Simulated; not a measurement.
# Electron bands of CdF₂

A single layer of CdF₂ with a square cell, 1.9 Å from its lowest to its highest nuclei; a = 3.862 Å in the plane. The plot shows bands computed with PBE (a plane-wave cutoff of 420 eV and 6 × 6 × 1 k-points). Zero is the top of the valence band.

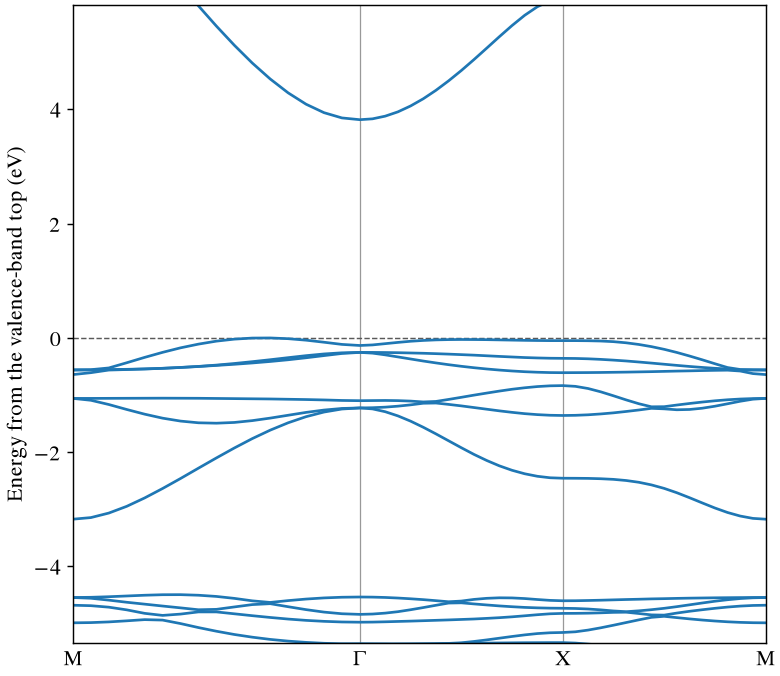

Along this path the valence-band top lies between Γ and M (about 31 % of the way from Γ) and the conduction-band bottom at Γ. The gap between them is 3.82 eV and indirect; the smallest vertical gap is 3.95 eV, at Γ. The uppermost set of filled bands, three in number, spans 0.6 eV on these lines. A gap of 0.2 eV parts them from the next set. PBE as a rule gives too small a gap, so the measured one is probably larger. The run leaves out spin–orbit coupling, which splits some of these bands by up to a few tenths of an eV.

```
point  highest filled (eV)  lowest empty (eV)  difference (eV)
    M                −0.56               7.92             8.48
    Γ                −0.13               3.82             3.95
    X                −0.05               5.94             5.98
```

Some of these levels lie outside the frame of the plot.

Run time: 4.8 s on 4 threads of Arm Neoverse V1, shared host (SCF and bands, PBE, CdF2, 3 atoms, k-mesh 6×6×1, cutoff 420 eV).
